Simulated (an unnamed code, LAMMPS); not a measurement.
## A ladder of settings on amorphous Si0.6Ge0.4 (161 atoms)

One fixed geometry of amorphous Si0.6Ge0.4 (161 atoms) is solved on a ladder of settings. A setting counts as converged where the r.m.s. difference of forces stays under 1 % of the r.m.s. force.

Main program and level: unnamed code; Kohn-Sham DFT, PBE, PAW (set soft_2), plane waves.

**1. Set-up**

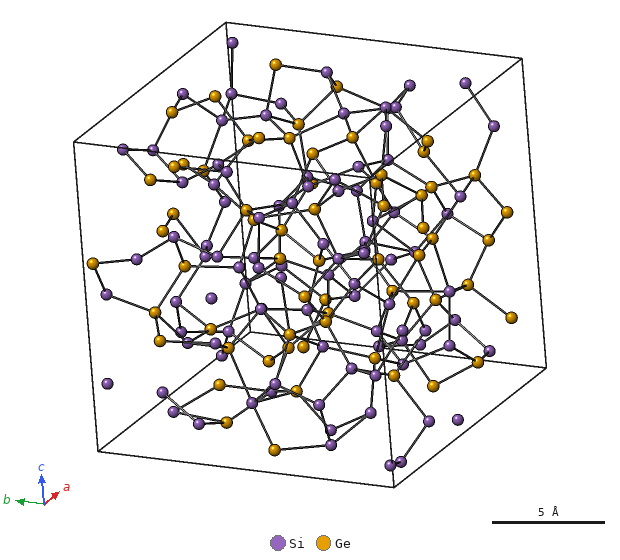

The starting structure, seen from a free direction (silicon purple, germanium orange). Bonds to atoms that aren't drawn are left out. Some periodic images of atoms are drawn too.

The cell holds 161 atoms: 97 Si and 64 Ge. Its edges and angles: a = 15.017 Å, b = 15.017 Å, c = 15.017 Å, α = 90.0°, β = 90.0°, γ = 90.0°. 161 atoms (97 Si, 64 Ge) placed at random at 3.62 g/cm³, melted at 3500 K for 10 ps at fixed volume with the Tersoff potential (Tersoff, Phys. Rev. B 39, 5566 (1989)). Quenched from 3500 K to 700 K at 10 K/ps and fixed volume, held 5 ps.

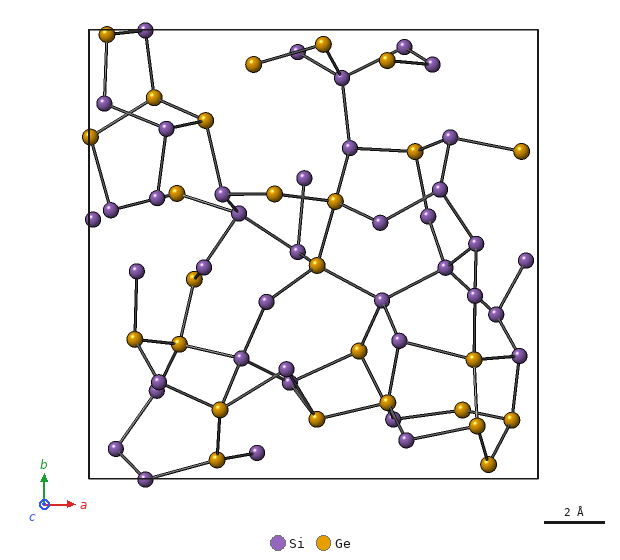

A slice 6 Å thick through the middle of the cell. Bonds to atoms that aren't drawn are left out.

What the set-up can't give: The quench rate of 10 K/ps is orders of magnitude faster than experiment, which tends to freeze in extra defects. The starting topology of bonds comes from the classical model, and needn't be the one that DFT or experiment would give. The Brillouin zone is sampled at Γ only, in a cell whose shortest periodic width is 15 Å.

**2. How the cell was made**

A classical potential makes the cell.

This step: classical MD, Tersoff potential (Tersoff, Phys. Rev. B 39, 5566 (1989)) (LAMMPS 22 Jul 2025 - Update 4).

Input file in.lmp:

```
# melt-quench of Si97Ge64
units metal
atom_style atomic
boundary p p p
region box block 0 15.0171 0 15.0171 0 15.0171
create_box 2 box
mass 1 28.0850   # Si
mass 2 72.6300   # Ge
create_atoms 1 random 97 208157 NULL overlap 1.99 maxtry 2000
create_atoms 2 random 64 208164 NULL overlap 1.99 maxtry 2000
pair_style tersoff
pair_coeff * * SiCGe.tersoff Si(D) Ge
neigh_modify delay 0 every 1 check yes
thermo_style custom step time temp pe press density
thermo_modify norm yes
timestep 0.001
thermo 100
min_style cg
minimize 1e-4 1e-4 200 2000
reset_timestep 0
velocity all create 3500 208158 mom yes dist gaussian
fix lim all nve/limit 0.05
fix lan all langevin 3500 3500 0.1 208159 zero yes
thermo 500
run 1000 post no
unfix lim
unfix lan
thermo 1666
fix md all nvt temp 3500 3500 0.1
run 10000 post no
unfix md
thermo 28000
fix md all nvt temp 3500 700 0.1
run 280000 post no
unfix md
thermo 2500
fix md all nvt temp 700 700 0.1
run 5000 post no
unfix md
write_dump all custom glass.dump id type xs ys zs modify sort id
```

The run is started by

```bash
$ lmp -in in.lmp -log none -nocite
```

Numbers of over 12 decimals in the logs are rounded to 6 here.

The program printed:

```text
LAMMPS (22 Jul 2025 - Update 4)
Created orthogonal box = (0 0 0) to (15.0171 15.0171 15.0171)
Created 97 atoms
Created 64 atoms
   Step          Time           Temp          PotEng         Press         Density
         0   0              0             -1.8808736      196253.99      3.6150096
        47   0.047          0             -3.4772842      19782.834      3.6150096
Minimization stats:
  Stopping criterion = energy tolerance
  Energy initial, next-to-last, final =
     -1.88087363042707  -3.47717946086659  -3.47728423195414
  Force two-norm initial, final = 113.14298 5.7014181
  Iterations, force evaluations = 47 64
   Step          Time           Temp          PotEng         Press         Density
         0   0              3500          -3.4772842      42613.235      3.6150096
       500   0.5            3659.7257     -3.3281906      19788.278      3.6150096
      1000   1              3519.82       -3.3070914      16576.305      3.6150096
   Step          Time           Temp          PotEng         Press         Density
      1000   1              3519.82       -3.3070914      16576.305      3.6150096
      1666   1.666          3600.7766     -3.3061399      31233.115      3.6150096
      3332   3.332          3911.6911     -3.3836458      9563.3267      3.6150096
      4998   4.998          3320.5612     -3.3517776     -6965.3949      3.6150096
      6664   6.664          2963.1619     -3.2933495     -3161.0019      3.6150096
      8330   8.33           3344.1552     -3.3327003     -8258.4832      3.6150096
      9996   9.996          3322.5766     -3.3063451      18928.446      3.6150096
[... 1 line left out ...]
   Step          Time           Temp          PotEng         Press         Density
[... 12 lines left out ...]
   Step          Time           Temp          PotEng         Press         Density
    291000   291            626.86754     -3.9535305      5190.269       3.6150096
    292500   292.5          743.23792     -3.9398691      3102.9501      3.6150096
    295000   295            681.59418     -3.9392697      9447.9428      3.6150096
    296000   296            636.28612     -3.9336223      8008.8513      3.6150096
```

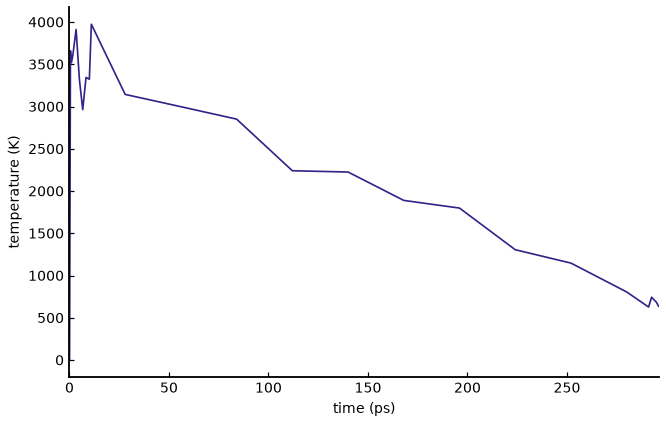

Temperature against time.

**3. Plane-wave single point**

This run is the reference for what follows, at a cutoff of 420 eV.

Input file input.yaml:

```yaml
crystal:
  lattice:
    - [15.0171, 0.0, 0.0]
    - [0.0, 15.0171, 0.0]
    - [0.0, 0.0, 15.0171]
  atoms:
    - { symbol: Si, position: [0.37438, 0.05735, 0.35571] }
    - { symbol: Si, position: [0.16127, 0.55001, 0.1467] }
    - { symbol: Si, position: [0.64099, 0.96826, 0.91116] }
    - { symbol: Si, position: [0.70558, 0.42446, 0.71444] }
    - { symbol: Si, position: [0.75648, 0.86898, 0.26622] }
    - { symbol: Si, position: [0.12571, 0.99806, 0.459] }
    - { symbol: Si, position: [0.32316, 0.23771, 0.08881] }
    - { symbol: Si, position: [0.15108, 0.19579, 0.30325] }
    - { symbol: Si, position: [0.47975, 0.66891, 0.31455] }
    - { symbol: Si, position: [0.40725, 0.15432, 0.9923] }
    - { symbol: Si, position: [0.15232, 0.05332, 0.01801] }
    - { symbol: Si, position: [0.58118, 0.73606, 0.43202] }
    - { symbol: Si, position: [0.39556, 0.39366, 0.58832] }
    - { symbol: Si, position: [0.70251, 0.9611, 0.398] }
    - { symbol: Si, position: [0.12344, 0.83176, 0.16296] }
    - { symbol: Si, position: [0.72862, 0.88991, 0.80129] }
    - { symbol: Si, position: [0.38678, 0.48445, 0.7133] }
    - { symbol: Si, position: [0.73606, 0.9579, 0.03029] }
    - { symbol: Si, position: [0.46503, 0.94993, 0.30973] }
    - { symbol: Si, position: [0.15599, 0.21468, 0.65395] }
    - { symbol: Si, position: [0.90697, 0.3655, 0.36793] }
    - { symbol: Si, position: [0.7555, 0.58389, 0.32721] }
    - { symbol: Si, position: [0.29771, 0.63315, 0.52277] }
    - { symbol: Si, position: [0.44731, 0.21378, 0.3947] }
    - { symbol: Si, position: [0.28027, 0.01743, 0.10376] }
    - { symbol: Si, position: [0.33078, 0.9137, 0.85559] }
    - { symbol: Si, position: [0.18064, 0.30287, 0.03237] }
    - { symbol: Si, position: [0.12503, 0.30201, 0.18357] }
    - { symbol: Si, position: [0.88564, 0.92026, 0.98762] }
    - { symbol: Si, position: [0.8624, 0.52277, 0.56471] }
    - { symbol: Si, position: [0.66259, 0.88748, 0.14471] }
    - { symbol: Si, position: [0.33902, 0.29715, 0.7922] }
    [... 123 atom lines left out ...]
    - { symbol: Ge, position: [0.85976, 0.7025, 0.75936] }
    - { symbol: Ge, position: [0.48381, 0.92326, 0.91803] }
    - { symbol: Ge, position: [0.50301, 0.68149, 0.84712] }
    - { symbol: Ge, position: [0.59662, 0.12137, 0.87396] }
    - { symbol: Ge, position: [0.14534, 0.84826, 0.41042] }
    - { symbol: Ge, position: [0.85906, 0.28113, 0.24174] }
kpoints:
  mp_grid: { grid: [1, 1, 1] }
hamiltonian:
  xc: pbe
scf:
  occupations: { method: fermi_dirac, width: 0.05 }
output:
  forces: true
  stress: true
  populations: true
  dos:
    method: { smearing: { sigma: 0.1 } }
    de: 0.1
    projected: { site_lists: { Ge: [Ge], Si: [Si] } }
  eigenvalues: true
  write_density: true
  write_potential: true
  volumetric_format: npy
  elf: true
```

The run is started by

```bash
$ dft run input.yaml --threads 8 --pin off --max-ram 15872MiB --backend cpu --events-out ev --progress --plain --runs-dir out
```

The program printed:

```text
Engine: dft, x86_64-unknown-linux-gnu
Pseudopotentials: kind: paw
Pseudopotential: Si, paw, valence charge 4, recommended cutoff 420 eV (normal), Si.paw
Pseudopotential: Ge, paw, valence charge 14, recommended cutoff 420 eV (normal), Ge.paw
[... 5 lines on functional and potentials left out ...]
Crystal: 161 atoms, lattice volume = 3386.556 Å³
Basis set: ecut = 420 eV, 66299 PW (Γ), exchange–correlation on 216×216×216 points (8 copies of the dense FFT grid, shifted against one another)
Bands: 803, of which v1, the nominal top of the filled ones, is band 642 counted from 1 (641 counted from 0)
Symmetry: 1 space group operations
Space group: P1 (ITA 1), of the structure as read, at distance tolerance 1.5e-4 Å
k-points: 1
[... 5 lines on functional and potentials left out ...]
Initial density: superposition of atomic densities (neutral atoms: chi_scale 0, normalization atom), corrected by the library's trained network
Initial wavefunctions: pseudopotential atomic-orbital guess
Functional: x = pbe(κ = 0.804, μ = 0.219515), c = pbe(β = 0.066725)
SCF iter   1: F=—  HF=-336497.827192 eV  |F-HF|=—  |Δ(HF+E_count)|=         —  Δρ=3.22e-3  dr2=1.46e0  ethr=1.77e-3  ⟨swp⟩=6.0  Hψ=3161  notcnv=0  defer=29
preconditioner: auto → LDOS  [metal: Δε(μ)=0.045 eV  Ē_g=7.616 eV  σ=0.050 eV  W_gap=0.22  n_scr=738 (ndim 8)  ℏωp=16.2 eV  f_vac=0.018  D(μ)=42.61/eV (n_scr^D=202)  β→1.0]
SCF iter   2: F=—  HF=-336497.718383 eV  |F-HF|=—  |Δ(HF+E_count)|=   1.09e-1  Δρ=1.75e-3  dr2=4.19e-1  ethr=1.14e-4  ⟨swp⟩=2.0  Hψ=1176  notcnv=0  defer=107
SCF iter   3: F=—  HF=-336497.645216 eV  |F-HF|=—  |Δ(HF+E_count)|=   7.32e-2  Δρ=5.74e-4  dr2=5.65e-2  ethr=3.27e-5  ⟨swp⟩=2.0  Hψ=1207  notcnv=0  defer=107
SCF iter   4: F=—  HF=-336497.637086 eV  |F-HF|=—  |Δ(HF+E_count)|=   8.13e-3  Δρ=1.88e-4  dr2=5.04e-3  ethr=4.40e-6  ⟨swp⟩=2.0  Hψ=1024  notcnv=0  defer=107
SCF iter   5: F=—  HF=-336497.636657 eV  |F-HF|=—  |Δ(HF+E_count)|=   4.29e-4  Δρ=7.32e-5  dr2=6.49e-4  ethr=3.93e-7  ⟨swp⟩=2.0  Hψ=1025  notcnv=0  defer=107
SCF iter   6: F=—  HF=-336497.636621 eV  |F-HF|=—  |Δ(HF+E_count)|=   3.59e-5  Δρ=3.32e-5  dr2=1.22e-4  ethr=5.06e-8  ⟨swp⟩=2.0  Hψ=906  notcnv=0  defer=107
SCF iter   7: F=—  HF=-336497.636615 eV  |F-HF|=—  |Δ(HF+E_count)|=   6.09e-6  Δρ=1.55e-5  dr2=2.53e-5  ethr=9.54e-9  ⟨swp⟩=2.0  Hψ=1164  notcnv=0  defer=107
SCF iter   8: F=—  HF=-336497.638385 eV  |F-HF|=—  |Δ(HF+E_count)|=   1.77e-3  Δρ=7.37e-6  dr2=5.47e-6  ethr=1.97e-9  ⟨swp⟩=2.0  Hψ=1131  notcnv=0  defer=107
SCF iter   9: F=—  HF=-336497.638384 eV  |F-HF|=—  |Δ(HF+E_count)|=   5.50e-7  Δρ=3.21e-6  dr2=1.02e-6  ethr=4.26e-10  ⟨swp⟩=2.0  Hψ=1026  notcnv=0  defer=107
SCF iter  10: F=—  HF=-336497.638384 eV  |F-HF|=—  |Δ(HF+E_count)|=   1.06e-7  Δρ=1.34e-6  dr2=1.81e-7  ethr=7.94e-11  ⟨swp⟩=2.0  Hψ=942  notcnv=0  defer=107
SCF iter  11: F=-336497.638384 eV  HF=-336497.638384 eV  |F-HF|=1.86e-8  |Δ(HF+E_count)|=   1.63e-8  Δρ=5.90e-7  dr2=2.93e-8  ethr=7.79e-12  ⟨swp⟩=16.0  Hψ=5700  notcnv=0
SCF 1 converged in 11 iterations: F = -336497.638384 eV  dr2 = 2.93e-8
  greatest PAW one-centre occupation: 0.998 electrons in one spin orbital (limit 2), on the Ge atom at site 154 (counted from 0), in its partial waves of l = 2
SCF converged after 11 iterations
Free energy (F): -336497.638384 eV
Harris-Foulkes:  -336497.638384 eV  (|F-HF|=1.86e-8)
Internal energy: -336497.243917 eV  (E = F + TS)
E sigma→0 (E₀):  -336497.441151 eV
Entropy (-TS):   -0.394467 eV (-2.450 meV/atom)
Fermi energy:    7.319880 eV
--- Per-component energies (eV) ---
  E_band       = -9686.384781
  E_kinetic    = 10995.285982
  E_local      = -204052.547392  (includes V_loc(G=0)·N_el)
  E_nonlocal   = 29250.328512
  E_hartree    = 91462.317579
  E_xc         = -10178.725962
  E_vxc        = -8651.608021  (∫ρ·V_xc dr)
  E_paw        = -178937.642187  (= ΣΔE_a)
  E_vpaw       = -20152.501821  (= ΣTr[D̂ρ^β])
  E_aug_tail   = 0.020288  (compensation charges beyond the density's cutoff)
  E_ewald      = -75036.280737
  E_smearing   = -0.394467  (= −TS)
  E_closure    = -0.000000  (closes the sum)
  Σ components = -336497.638384   (vs F -336497.638384, Δ=0.00e0)
--- Forces (eV/Å), atoms counted from 1 ---
  atom   1  Si    -0.39448164     2.29553903    -0.12663089
  atom   2  Si     0.68202423     1.04900360     0.13384212
  atom   3  Si    -0.02423972     0.26820804    -0.95999439
  atom   4  Si    -0.28391599     0.89699600     0.17651569
  atom   5  Si    -0.12007072     0.34858074     1.60464900
  atom   6  Si     0.93937544     0.18083784    -0.59766810
  atom   7  Si    -0.14748304     0.41895805    -0.15322608
  atom   8  Si    -0.19618730     0.02629333    -0.40584332
  atom   9  Si    -0.04178120     1.38688019     0.76570196
  atom  10  Si     1.44522141    -0.73466636     2.32905174
  atom  11  Si     0.03157485     0.06471139    -0.55891120
  atom  12  Si    -1.02639128    -0.86653333    -0.48311703
  atom  13  Si     0.27517209    -0.27210740    -1.40889801
  atom  14  Si    -1.40387594     0.78209708    -2.83445738
[...]
atom 160  Ge     0.42599343    -0.33797330    -0.47611488
  atom 161  Ge     0.12385964     1.82825076    -0.93560536
  max |Σ_I F_I| component: 3.75e-5 eV/Å
--- Stress (GPa, compression-positive) ---
        1.954176      -0.930694      -0.196192
       -0.930694       1.538409      -0.358836
       -0.196192      -0.358836       2.705676
  P = ⅓ Tr σ = 2.0661 GPa (20.661 kbar)
--- Band table (eV) ---
  k-point 0: bands = ["-17.6202", "-17.5981", "-17.5841", "-17.5827", [... 787 levels ...], "11.2237", "11.2495", "11.2603", "11.2985", "11.3073", "11.3398", "11.3606", "11.3971", "11.4103", "11.4391", "11.4972", "11.5086"]
--- Löwdin populations: 161 sites ---
  site symbol       q [e]
     0     Si      3.8962
     1     Si      3.9680
     2     Si      3.9349
[...]
160     Ge     14.0103
  spilling = 0.004915 (of n_electrons = 1284.000000)
```

Elapsed: 52 s, on 8 threads of Intel Xeon at 2.60GHz (Ice Lake), shared host; peak memory 6.1 GiB; 6.4 min of CPU time.

The column dr2 measures how far the density is from self-consistency, as an energy; F and HF (Harris–Foulkes) agree once it is small.

Numbers from this run:

| Item | Value |
| --- | --- |
| free energy | -336497.6384 eV |
| free energy per atom | -2090.0474 eV/atom |
| SCF cycles | 11 |
| pressure | 2.066 GPa |
| r.m.s. force component | 0.769 eV/Å |
| longest force | 3.258 eV/Å |
| Fermi energy | 7.32 eV |
| levels partly filled by over 2 per cent | 8 |
| spilling of the projection | 0.004915 |

The r.m.s. force component of 0.77 eV/Å and the pressure of 2.1 GPa set the scale for the differences below.

**4. Functional r2SCAN (500 eV)**

The meta-GGA r2SCAN uses the kinetic energy density as well as the density and its gradient. Besides, the cutoff goes from 420 to 500 eV.

This step: Kohn-Sham DFT, r2SCAN, PAW (set soft_2), plane waves (unnamed code).

Changes to input.yaml since step 3:

```diff
@@ -10,3 +10,3 @@
 hamiltonian:
-  xc: pbe
+  xc: r2scan
 scf:
@@ -22,5 +22 @@
   eigenvalues: true
-  write_density: true
-  write_potential: true
-  volumetric_format: npy
-  elf: true
```

The program printed:

```text
[...]
Crystal: 161 atoms, lattice volume = 3386.556 Å³
Basis set: ecut = 500 eV, 86119 PW (Γ), exchange–correlation on 480×480×480 points (64 copies of the dense FFT grid, shifted against one another)
Bands: 803, of which v1, the nominal top of the filled ones, is band 642 counted from 1 (641 counted from 0)
Symmetry: 1 space group operations
[...]
k-points: 1
[...]
SCF iter   1: F=—  HF=-337311.594344 eV  |F-HF|=—  |Δ(HF+E_count)|=         —  Δρ=6.69e-3  dr2=3.11e0  dr2_τ=5.89e-1  ethr=1.77e-3  ⟨swp⟩=6.0  Hψ=3165  notcnv=0  defer=33
[...]
SCF iter  11: F=—  HF=-337312.409819 eV  |F-HF|=—  |Δ(HF+E_count)|=   8.56e-9  Δρ=1.10e-6  dr2=1.18e-7  dr2_τ=4.95e-10  ethr=7.79e-12  ⟨swp⟩=12.0  Hψ=3648  notcnv=0
SCF iter  12: F=-337312.409819 eV  HF=-337312.409819 eV  |F-HF|=1.73e-8  |Δ(HF+E_count)|=   2.97e-9  Δρ=4.86e-7  dr2=2.42e-8  dr2_τ=8.92e-11  ethr=7.79e-12  ⟨swp⟩=3.0  Hψ=2051  notcnv=0
SCF 1 converged in 12 iterations: F = -337312.409819 eV  dr2 = 2.42e-8
[...]
SCF converged after 12 iterations
Free energy (F): -337312.409819 eV
[...]
Internal energy: -337312.058160 eV  (E = F + TS)
E sigma→0 (E₀):  -337312.233989 eV
Entropy (-TS):   -0.351659 eV (-2.184 meV/atom)
Fermi energy:    7.294538 eV
[...]
Σ components = -337312.409819   (vs F -337312.409819, Δ=0.00e0)
--- Forces (eV/Å), atoms counted from 1 ---
  atom   1  Si    -0.53348406     2.39236272    -0.09061481
  atom   2  Si     0.73558715     0.89467841     0.15950776
  atom   3  Si    -0.08523624     0.38932598    -0.98987852
  atom   4  Si    -0.34485507     0.96805567     0.12144916
[...]
atom 161  Ge     0.15023317     1.77760118    -0.84398536
  max |Σ_I F_I| component: 2.04e-5 eV/Å
--- Stress (GPa, compression-positive) ---
        0.107283      -1.073407      -0.253220
       -1.073407      -0.348770      -0.402385
       -0.253220      -0.402385       1.023064
  P = ⅓ Tr σ = 0.2605 GPa (2.605 kbar)
--- Band table (eV) ---
[...]
--- Löwdin populations: 161 sites ---
  site symbol       q [e]
     0     Si      3.8831
     1     Si      3.9534
     2     Si      3.9225
[...]
160     Ge     14.0242
  spilling = 0.005124 (of n_electrons = 1284.000000)
```

The job ended after 2.1 min (8 threads; peak memory 12 GiB; 16 min of CPU time).

Forces differ from the reference by 93 meV/Å r.m.s., 12 % of their size; the pressure by -1.8 GPa. It took 2.1 min and 12 cycles; the reference's time can't be set against it, since the two runs asked for unlike analyses.

**5. Dispersion D4**

Semilocal functionals miss long-range dispersion, so a term for it is added. Such a term doesn't depend on the density, so the levels stay.

This step: Kohn-Sham DFT, PBE+D4, PAW (set soft_2), plane waves (unnamed code).

Changes to input.yaml since step 4:

```diff
@@ -10,3 +10,4 @@
 hamiltonian:
-  xc: r2scan
+  xc: pbe
+  dispersion: d4
 scf:
@@ -18,3 +19,3 @@
   dos:
-    method: { smearing: { sigma: 0.1 } }
+    method: { smearing: { sigma: 0.08 } }
     de: 0.1
```

The program printed:

```text
[...]
Crystal: 161 atoms, lattice volume = 3386.556 Å³
Basis set: ecut = 420 eV, 66299 PW (Γ), exchange–correlation on 216×216×216 points (8 copies of the dense FFT grid, shifted against one another)
Bands: 803, of which v1, the nominal top of the filled ones, is band 642 counted from 1 (641 counted from 0)
Symmetry: 1 space group operations
[...]
k-points: 1
[...]
SCF iter   1: F=—  HF=-336550.902563 eV  |F-HF|=—  |Δ(HF+E_count)|=         —  Δρ=3.22e-3  dr2=1.46e0  ethr=1.77e-3  ⟨swp⟩=6.0  Hψ=3161  notcnv=0  defer=29
[...]
SCF iter  10: F=—  HF=-336550.713755 eV  |F-HF|=—  |Δ(HF+E_count)|=   1.06e-7  Δρ=1.34e-6  dr2=1.81e-7  ethr=7.94e-11  ⟨swp⟩=2.0  Hψ=942  notcnv=0  defer=107
SCF iter  11: F=-336550.713755 eV  HF=-336550.713755 eV  |F-HF|=1.85e-8  |Δ(HF+E_count)|=   1.62e-8  Δρ=5.90e-7  dr2=2.93e-8  ethr=7.79e-12  ⟨swp⟩=11.0  Hψ=3357  notcnv=0
WARN: dispersion: an atom stands within reach of a switch of its C6 between two reference coordination numbers of its element: through that C6 alone, e_disp changes by 0.025 eV or more while the distances to its neighbours run over a stretch of 0.05 Å that contains this geometry (sites counted from 0 in the run's list of atoms or, [...]
SCF 1 converged in 11 iterations: F = -336550.713755 eV  dr2 = 2.93e-8
[...]
SCF converged after 11 iterations
Free energy (F): -336550.713755 eV
[...]
Internal energy: -336550.319288 eV  (E = F + TS)
E sigma→0 (E₀):  -336550.516521 eV
Entropy (-TS):   -0.394467 eV (-2.450 meV/atom)
Fermi energy:    7.319880 eV
[...]
Σ components = -336550.713755   (vs F -336550.713755, Δ=0.00e0)
--- Forces (eV/Å), atoms counted from 1 ---
  atom   1  Si    -0.40908638     2.16613792    -0.12936595
  atom   2  Si     0.66944167     1.05463384     0.12409345
  atom   3  Si    -0.02449889     0.26283776    -0.93583049
  atom   4  Si    -0.27546277     0.86179139     0.16686119
[...]
atom 161  Ge     0.11775195     1.82813377    -0.92877884
  max |Σ_I F_I| component: 4.42e-5 eV/Å
--- Stress (GPa, compression-positive) ---
        0.015788      -0.963201      -0.241198
       -0.963201      -0.311697      -0.340026
       -0.241198      -0.340026       0.784875
  P = ⅓ Tr σ = 0.1630 GPa (1.630 kbar)
--- Band table (eV) ---
[...]
--- Löwdin populations: 161 sites ---
  site symbol       q [e]
     0     Si      3.8962
     1     Si      3.9680
     2     Si      3.9349
[...]
160     Ge     14.0103
  spilling = 0.004915 (of n_electrons = 1284.000000)
```

The job ended after 46 s (8 threads; peak memory 6.1 GiB; 5.7 min of CPU time).

The program notes that the dispersion model switches parameters near this geometry.

Forces differ from the reference by 64 meV/Å r.m.s., 8.3 % of their size; the pressure by -1.9 GPa. The program warns that the dispersion model switches parameters near this geometry, so part of the change in forces and pressure may be an artefact.

(Continued in part 2 of 2.)

[Logs are printed without paths, hosts, clocks, repeated set-up lines and the standing remarks that a program may print on its own settings, such as how far it seeks lower states.]

[Hosts, paths, dates, database ids (printed as entryN), source tags and the programs' standing remarks are cut or masked in the printed files.]
